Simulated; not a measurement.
# Al2O3 (R-3c):V_O, thermodynamic levels from a 80-atom cell

Wanted: the transition levels of a vacancy in Al2O3 (R-3c), from a cell of 80 host atoms with 1 O taken out.

Program: an electronic-structure code. Level of theory: place-levels on PBEsol runs: charge-transition levels and formation energies with image-charge correction and potential alignment at the atomic sites; PAW set soft_1. Results are calculated unless marked as measured.

**Measured values to reproduce.**

For Al2O3, alpha (corundum) (high-purity reference sample), “Multi-petahertz electron interference in Cr:Al2O3 solid-state material” (2018, pmc:5906618) quotes earlier work: band gap (optical band gap of host from absorption) 8.7 eV [literature value quoted for a high-purity sample; optical absorption edge, temperature …].

Most raw output is cut from this account.

**1. The starting structure**

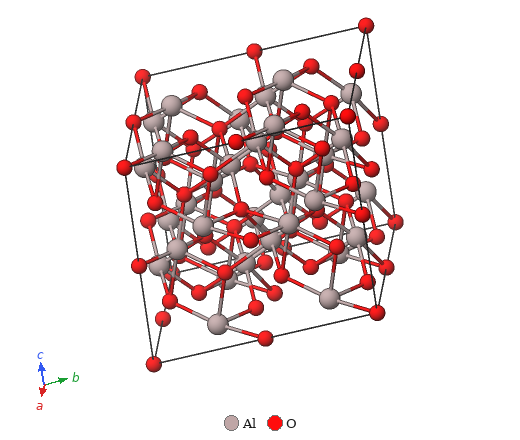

Start, viewed slightly off an axis; aluminium light grey, oxygen red. Bonds to atoms that aren't drawn are left out. Some periodic images of atoms are drawn too.

The cell holds 79 atoms: 32 Al and 47 O. Cell: a = 10.278 Å, b = 10.278 Å, c = 10.278 Å, α = 55.3°, β = 55.3°, γ = 55.3°. It derives from Al2O3 (space group R-3c). Nearest the centre at fractional (0.625, 0.278, 0.472): Al2 at 1.86 Å, Al41 at 1.86 Å, Al52 at 1.97 Å, Al53 at 1.97 Å, O16 at 2.53 Å, O79 at 2.53 Å, O18 at 2.62 Å, O57 at 2.62 Å.

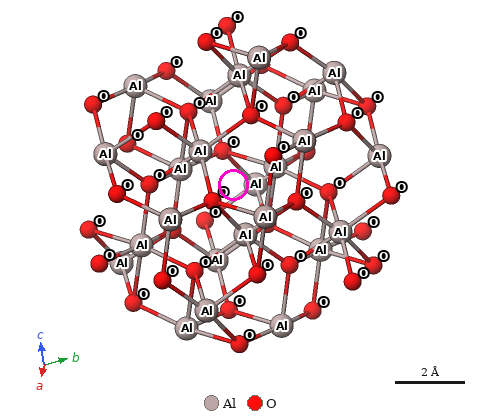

The atoms within 5 Å of the centre. A ring marks the centre wherever it is empty.

Coordinates:

The host's dielectric constants go in as inputs: (3.29, 3.29, 3.26) for the electrons alone, (9.66, 9.66, 11.75) with the ions, from a response run on this crystal (DFPT, PBEsol) at that run's own cell.

The cell's shortest repeat is 9.5 Å.

**2. The runs of each charge state**

A transition level is the Fermi level at which two charge states cost the same, so each charge needs its own total energy, at its own relaxed structure.

Random displacements of about 0.05 Å break the site symmetry at the start, so that the relaxation can reach a distorted minimum if there is one. Forces are taken at one point at (¼, ¼, ¼). The cell holds 1 electron more than the neutral one, with a uniform background that keeps it neutral on the whole. The electron count is odd, so at least one spin is unpaired; this run locks the moment at 1 μB.

The sampling was tested on the host first: at the k-points planned (1x1x1 shifted 0.25 0.25 0.25) its energy lies 0.004 eV an atom from the dense-mesh value, under the bound of 0.02 eV set for this test; that bounds the host's error, not the defect's.

One state's input; the others differ in charge, spin, start and seed, and in occupations where the table says so.

qm1_M1.relax/input.yaml reads:

```yaml
crystal:
  lattice:
    - [2.38665266, 1.37793456, 4.33762254]
    - [-2.38665266, 1.37793456, 4.33762254]
    - [0.0, -2.75586912, 4.33762254]
  atoms:
    - { symbol: Al, position: [0.6479532, 0.6479532, 0.6479532] }
    - { symbol: Al, position: [0.8520468, 0.8520468, 0.8520468] }
    - { symbol: Al, position: [0.1479532, 0.1479532, 0.1479532] }
    - { symbol: Al, position: [0.3520468, 0.3520468, 0.3520468] }
    - { symbol: O, position: [0.44416831, 0.05583169, 0.75] }
    - { symbol: O, position: [0.94416831, 0.25, 0.55583169] }
    - { symbol: O, position: [0.05583169, 0.75, 0.44416831] }
    - { symbol: O, position: [0.75, 0.44416831, 0.05583169] }
    - { symbol: O, position: [0.25, 0.55583169, 0.94416831] }
    - { symbol: O, position: [0.55583169, 0.94416831, 0.25] }
  supercell: [2, 2, 2]
  defects: [{ vacancy: 48 }]
total_charge: -1
basis:
  ecutwfc: 420
  xc_grid: 2
hamiltonian:
  xc: pbesol
  pseudopotentials: { kind: paw, paw: { folder: soft_1 }, xc_functional: pbe }
kpoints:
  mp_grid: { grid: [1, 1, 1], shift: [0.25, 0.25, 0.25] }
magnetization:
  spin_polarized: true
  initial_magnetization: 1
  spin_locking: { lock_magnetization: hard }
scf:
  occupations: { method: fixed }
  max_iter: 100
output:
  forces: true
  charged_corrections: { epsilon: [3.29, 3.29, 3.26], static_epsilon: [9.66, 9.66, 11.75] }
relax:
  f_tol: 0.02
  max_steps: 80
  random_displacement: { amplitude: 0.05, seed: 6125 }
checkpoint:
  write: "../qm1_M1.relax.run"
  compress: false
  write_wavefunctions: true
  write_every: 100000
```

Started as:

```sh
> dft run input.yaml --threads 4 --pin off --max-ram 7536MiB --backend cpu --events-out ev --progress --plain --runs-dir out
```

The relaxed structure is kept and the sampling changed to a 2×2×2 shifted mesh.

The run of this state that the levels use, under PBEsol:

qm1_M1.point/input.yaml reads:

```yaml
crystal:
  checkpoint: "../qm1_M1.relax.run"
  host: checkpoint
total_charge: -1
basis:
  ecutwfc: 420
  xc_grid: 2
hamiltonian:
  xc: pbesol
  pseudopotentials: { kind: paw, paw: { folder: soft_1 }, xc_functional: pbe }
kpoints:
  mp_grid: { grid: [2, 2, 2], shift: [0.5, 0.5, 0.5] }
magnetization:
  spin_polarized: true
  initial_magnetization: 1
  spin_locking: { lock_magnetization: hard }
scf:
  occupations: { method: fermi_dirac, width: 0.01 }
  max_iter: 100
output:
  forces: true
  eigenvalues: true
  charged_corrections:
    epsilon: [3.29, 3.29, 3.26]
    static_epsilon: [9.66, 9.66, 11.75]
    defect_position: [0.625, 0.277916, 0.472084]
  eigenstates: { localisation: true }
  populations: true
  efg: {}
checkpoint:
  read: "../qm1_M1.relax.run"
  write: "../qm1_M1.point.run"
  compress: false
  write_wavefunctions: false
  write_every: 100000
```

Relaxations under PBEsol at one point at (¼, ¼, ¼); times on 4 threads of Arm Neoverse V1, shared host:

| charge | moment (μB) | occupations | outcome | steps | largest displacement against the far atoms (Å) | time |
| --- | --- | --- | --- | --- | --- | --- |
| −1 | 1 | fixed | converged | 5 | 0.11 | 81 s |
| 0 | 0 | fixed | converged | 5 | 0.10 | 41 s |
| +1 | 1 | fixed | converged | 5 | 0.11 | 87 s |
| +2 | 0 | fixed | converged | 6 | 0.29 | 49 s |

Single points under PBEsol at a 2×2×2 shifted mesh; times on 4 threads of Arm Neoverse V1, shared host:

| charge | moment (μB) | occupations | outcome | time |
| --- | --- | --- | --- | --- |
| −1 | 1 | fermi-dirac | converged | 2.4 min |
| 0 | 0 | fermi-dirac | converged | 64 s |
| +1 | 1 | fermi-dirac | converged | 2.5 min |
| +2 | 0 | fermi-dirac | converged | 61 s |

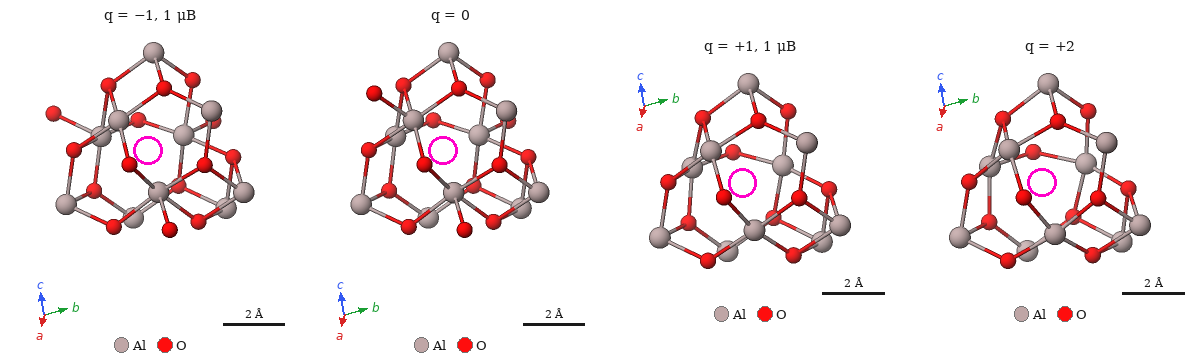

The structures near the centre after relaxation with PBEsol, by charge. A ring marks the centre wherever it is empty.

Distances (Å) from the ideal centre to the nearest atoms after relaxation with PBEsol:

| charge | moment (μB) | 1. | 2. | 3. | 4. | 5. | 6. |
| --- | --- | --- | --- | --- | --- | --- | --- |
| −1 | 1 | Al 1.75 | Al 1.76 | Al 1.97 | Al 1.98 | O 2.51 | O 2.51 |
| 0 | 0 | Al 1.76 | Al 1.77 | Al 1.98 | Al 1.99 | O 2.50 | O 2.51 |
| +1 | 1 | Al 1.97 | Al 1.98 | Al 2.07 | Al 2.08 | O 2.46 | O 2.47 |
| +2 | 0 | Al 2.14 | Al 2.15 | Al 2.16 | Al 2.16 | O 2.42 | O 2.43 |

**3. Levels against the band edges, PBEsol**

A charged cell interacts with its images and the background, and its potential has another zero than the host's. place-levels removes the first by a point-charge model, screened by the static dielectric constant since the ions have relaxed around the charge, and the second by comparing potentials at atoms far from the defect.

The host is a run of the defect-free crystal in the same cutoffs, grids and k-points, so that basis and sampling errors cancel in part in the differences. The host is run in a cell of 10 atoms on a matching mesh. Its band edges are searched through the zone by a band path, so the gap is smaller than, or equal to, that on the mesh. Chemical potentials are energies per atom of O (O2 molecule), run with the same functional and cutoff.

levels.point.yaml reads:

```yaml
host:
  run: host.point.run
states: [qm1_M1.point.run, q0.point.run, qp1_M1.point.run, qp2.point.run]
geometry_from:
  qm1_M1.point.run: qm1_M1.relax.run
  q0.point.run: q0.relax.run
  qp1_M1.point.run: qp1_M1.relax.run
  qp2.point.run: qp2.relax.run
  host.point.run: host.relax.run
chemical_potentials:
  O:
    energy: -558.291301
    dataset: <sha256 of the dataset>
epsilon: [3.29, 3.29, 3.26]
static_epsilon: [9.66, 9.66, 11.75]
vertical:
  - { from: qm1_M1.point.run, to: qm1_M1.point_neutral.run }
  - { from: qp1_M1.point.run, to: qp1_M1.point_neutral.run }
  - { from: qp2.point.run, to: qp2.point_neutral.run }
```

Started as:

```sh
> dft place-levels levels.point.yaml -- --threads 4 --pin off --max-ram 7536MiB
```

Wall time 0.45 s (4 threads of Arm Neoverse V1, shared host).

Under PBEsol the gap is 6.04 eV, (+2/+1) 2.34, (+1/0) 2.81, (0/−1) 6.04 (with band filling) eV.

Levels between the charges placed, in eV above the valence top:

|  | gap (eV) | (+2/+1) | (+1/0) | (0/−1) |
| --- | --- | --- | --- | --- |
| PBEsol | 6.04 | 2.34 | 2.81 | 6.04 |

Corrections by state:

| charge | moment (μB) | image terms and alignment (eV) | band filling (eV) | ε used | over the lowest of its charge, as the program ranks them, band filling apart (eV) |
| --- | --- | --- | --- | --- | --- |
| +2 | 0.0 | 0.604 | - | principal values (9.66, 9.66, 11.75) | 0.000 |
| +1 | 1.0 | 0.090 | - | principal values (9.66, 9.66, 11.75) | 0.000 |
| 0 | 0.0 | 0.000 | - | - | 0.000 |
| −1 | 1.0 | 0.312 | -0.881 | principal values (9.66, 9.66, 11.75) | 0.000 |

The charged structures listed were also run neutral, and place-levels reads from each pair, by the potential or the spins, how wide the charge is by which they differ; that can be the carrier of either run.

| charge | rms radius (Å) | spread where it is widest against the cell (Å) | wide from (Å) | reading |
| --- | --- | --- | --- | --- |
| +2 | 1.9 | 1.11 | 1.36 | narrow |
| +1 | 1.5 | 0.92 | 1.36 | narrow |
| −1 | 3.7 | 2.28 | 1.36 | wide |

The neutral runs of these pairs need not share the spin of the lowest neutral state, and very wide values only mean spread over the cell.

From the program's caveats on the states, each cut to its opening words:

- charge +2: it parts from the run that its charge is read beside by 2 carriers, of which the mean alone is read, by its potential at epsilon [3.29, 3.29, 3.26], taken for [...]
- charge +2: its displacements don't fall off away from the defect: farther atoms stand 0.016 Å off the host's places
- charge −1 (1 μB): it parts from the run at its places by a charge that spreads by about 2.3 Å along one vector (1.4 Å or more is wide), by its potential at epsilon [3.29, 3.29, [...]
- charge −1 (1 μB): a band-filling correction moves a carrier to the host's band edge, which changes its energy by -0.881 eV
- charge −1 (1 μB): the host's ions (past the first shell or, of a walk that freed a part, those that it held) aren't shown at rest: they stand up to 0.027 Å off their sites, 0.08 [...]
- charge −1 (1 μB): its moments are held at its close (magnetization.spin_locking), by a field of 0.202 eV a Bohr magneton, and its energy and levels are of the state that this [...]

The host's formation energy from the elements is -3.093 eV per atom; it sets how far the chemical potentials can move.

Limit set by the element alone; other compounds of these elements are not counted. Chemical potentials from the elements' reference states: Al 0.00 eV, O -5.15 eV. Formation energy by charge state (Al-rich; gap 6.04 eV):

| charge | at valence top (eV) | at conduction bottom (eV) | correction included (eV) |
| --- | --- | --- | --- |
| +2 | -3.38 | 8.70 | 0.60 |
| +1 | -1.04 | 5.00 | 0.09 |
| 0 | 1.77 | 1.77 | 0.00 |
| −1 | 7.81 | 1.77 | -0.57 |

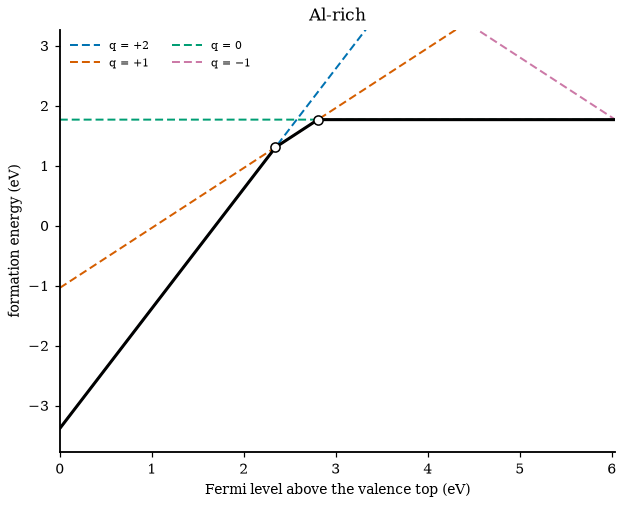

Formation energy against Fermi level; the thick line follows the lowest charge state and circles mark the transition levels.

Limit set by the element alone; other compounds of these elements are not counted. Chemical potentials from the elements' reference states: O 0.00 eV, Al -7.73 eV. Formation energy by charge state (O-rich; gap 6.04 eV):

| charge | at valence top (eV) | at conduction bottom (eV) | correction included (eV) |
| --- | --- | --- | --- |
| +2 | 1.77 | 13.85 | 0.60 |
| +1 | 4.12 | 10.16 | 0.09 |
| 0 | 6.92 | 6.92 | 0.00 |
| −1 | 12.96 | 6.92 | -0.57 |

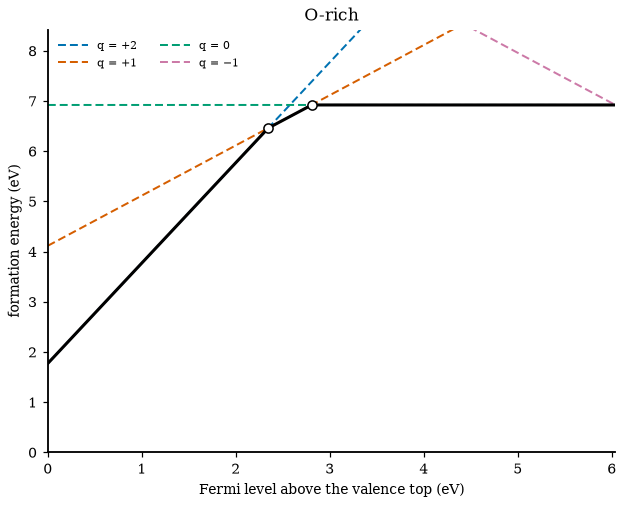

Formation energy against Fermi level; the thick line follows the lowest charge state and circles mark the transition levels.

**4. Effect of the sampling**

The relaxations' own energies give the levels at their sampling, for comparison.

levels.relax_mesh.yaml reads:

```yaml
host:
  run: host.relax.run
states: [qm1_M1.relax.run, q0.relax.run, qp1_M1.relax.run, qp2.relax.run]
chemical_potentials:
  O:
    energy: -558.291301
    dataset: <sha256 of the dataset>
```

Started as:

```sh
> dft place-levels levels.relax_mesh.yaml -- --threads 4 --pin off --max-ram 7536MiB
```

Wall time 0.13 s (4 threads).

Levels between neighbouring charges, in eV above the valence top:

|  | gap (eV) | (+2/+1) | (+1/0) | (0/−1) |
| --- | --- | --- | --- | --- |
| one point at (¼, ¼, ¼) | 6.04 | 2.27 | 2.74 | 6.07 |
| a 2×2×2 shifted mesh | 6.04 | 2.34 | 2.81 | 6.04 |

Going from one point at (¼, ¼, ¼) to a 2×2×2 shifted mesh moves the levels that carry no band-filling term by up to 0.07 eV and formation energies against the elements by up to 0.12 eV; band-filling terms, which differ between samplings, are in these energies.

**5. place-levels, r2SCAN**

r2SCAN on the same structure is run to see how far the result rests on the functional, though not on the errors that semilocal functionals share; the sampling changes too, to one point at (¼, ¼, ¼), so differences hold both changes.

qm1_M1.r2scan/input.yaml reads:

```yaml
crystal:
  checkpoint: "../qm1_M1.relax.run"
  host: checkpoint
total_charge: -1
basis:
  ecutwfc: 500
  xc_grid: 2
hamiltonian:
  xc: r2scan
  pseudopotentials: { kind: paw, paw: { folder: soft_1 } }
kpoints:
  mp_grid: { grid: [1, 1, 1], shift: [0.25, 0.25, 0.25] }
magnetization:
  spin_polarized: true
  initial_magnetization: 1
  spin_locking: { lock_magnetization: hard }
scf:
  occupations: { method: fermi_dirac, width: 0.01 }
  max_iter: 100
output:
  forces: true
  eigenvalues: true
  charged_corrections:
    epsilon: [3.29, 3.29, 3.26]
    static_epsilon: [9.66, 9.66, 11.75]
    defect_position: [0.625, 0.277916, 0.472084]
checkpoint:
  write: "../qm1_M1.r2scan.run"
  compress: false
  write_wavefunctions: false
  write_every: 100000
```

Wall time 74 s (4 threads); peak memory 2.7 GiB; 4.8 min of CPU time.

levels.r2scan.yaml reads:

```yaml
host:
  run: host.r2scan.run
  levels_from: { run: edges.r2scan.run }
states: [qm1_M1.r2scan.run, q0.r2scan.run, qp1_M1.r2scan.run, qp2.r2scan.run]
geometry_from:
  qm1_M1.r2scan.run: qm1_M1.relax.run
  q0.r2scan.run: q0.relax.run
  qp1_M1.r2scan.run: qp1_M1.relax.run
  qp2.r2scan.run: qp2.relax.run
  host.r2scan.run: host.relax.run
chemical_potentials:
  O:
    energy: -565.989614
    dataset: <sha256 of the dataset>
```

Started as:

```sh
> dft place-levels levels.r2scan.yaml -- --threads 4 --pin off --max-ram 7536MiB
```

Run time: 0.28 s. Hardware: 4 threads.

Under r2SCAN the gap is 7.03 eV, (+2/+1) 2.55, (+1/0) 3.28, (0/−1) 7.07 (outside the gap) (with band filling) eV.

**6. The ladder**

Levels between neighbouring charges, in eV above each run's own valence top:

|  | gap (eV) | (+2/+1) | (+1/0) | (0/−1) | CPU time a state at this stage (restarts are quicker than cold starts) |
| --- | --- | --- | --- | --- | --- |
| PBEsol, 2×2×2 shifted mesh | 6.04 | 2.34 | 2.81 | 6.04 | 6.7 min |
| r2SCAN on PBEsol structures, (¼, ¼, ¼) | 7.03 | 2.55 | 3.28 | 7.07 | 3 min |

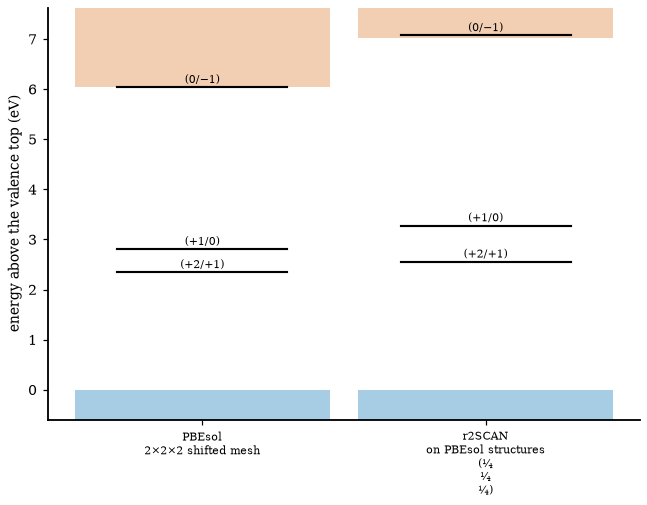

Levels between stable charges at each rung, each against its own band edges (shaded).

**7. Outcome**

```
gap of the host                                                          : 6.04 eV (PBEsol)
level (plus 2/plus 1)                                                    : 2.34 eV above the valence top
level (plus 1/0)                                                         : 2.81 eV above the valence top
level (0/minus 1)                                                        : 6.04 eV above the valence top, at the conduction bottom (6.92 eV above the valence top without the band-filling term)
lowest of the charges placed, just above the valence top (0.02 eV)       : +2
lowest of the charges placed, just below the conduction bottom (0.02 eV) : 0
lowest formation energy at mid-gap of the charges run, Al-rich           : 1.77 eV
lowest formation energy at mid-gap of the charges run, O-rich            : 6.92 eV
```

In words: Of the charges placed (−1, 0, +1 and +2), the lowest changes at 2.34 eV (+2/+1) and 2.81 eV (+1/0) above the valence top, in a gap of 6.04 eV. Charges above +2 were not placed, so these runs say nothing of levels that involve them. States placed: +2 at 0 μB; +1 at 1 μB; 0 at 0 μB; −1 at 1 μB. Other spin states or structures, where not listed, weren't placed. The program finds carriers beyond a band edge of the host and adds a band-filling term at charge −1 (-0.88 eV); steps to such a charge show no bound level, and a defect level inside a band would be read the same way. Going from one point at (¼, ¼, ¼) to a 2×2×2 shifted mesh moves the levels that carry no band-filling term by up to 0.07 eV and formation energies against the elements by up to 0.12 eV; band-filling terms, which differ between samplings, are in these energies. Limits: PBEsol makes the gap too small and tends to spread out bound carriers; where a gas molecule sets a chemical potential or the host's formation energy, its binding is uncorrected; force components of up to 0.48 eV/Å remain in a run at the final settings.

Computed beside measured:

```
                                                                                                 quantity  measured           PBEsol           r2SCAN
band gap (least gap of the host; the measured gap is an optical one, which needn't be the least gap) (eV)       8.7  6.04 (-2.66 eV)  7.03 (-1.67 eV)
```

Measured values from pmc:5906618 (2018).

**Verdict.** For the band gap, of the levels listed nearest comes r2SCAN (-1.67 eV, a clear miss) and farthest PBEsol (-2.66 eV, a clear miss). Local and semilocal functionals usually give gaps below the measured ones. An optical gap can lie under the band gap by the exciton's binding. Zero-point and thermal motion shift the measured gap.

[Logs are printed without paths, hosts, clocks, repeated set-up lines and the standing remarks that a program may print on its own settings, such as how far it seeks lower states.]

[Hosts, paths, dates, database ids (printed as entryN), source tags and the programs' standing remarks are cut or masked in the printed files.]

[Where a table of states has a column of steps, it counts the stored structures, which are thinned; the runs took as many ionic steps or more.]

[A defect's name tells the site on which it was built; relaxed atoms can leave that site.]

[For some hosts the program warned that the k-mesh of the response run may be too coarse for force constants and the static dielectric constant; such warnings are not shown here.]
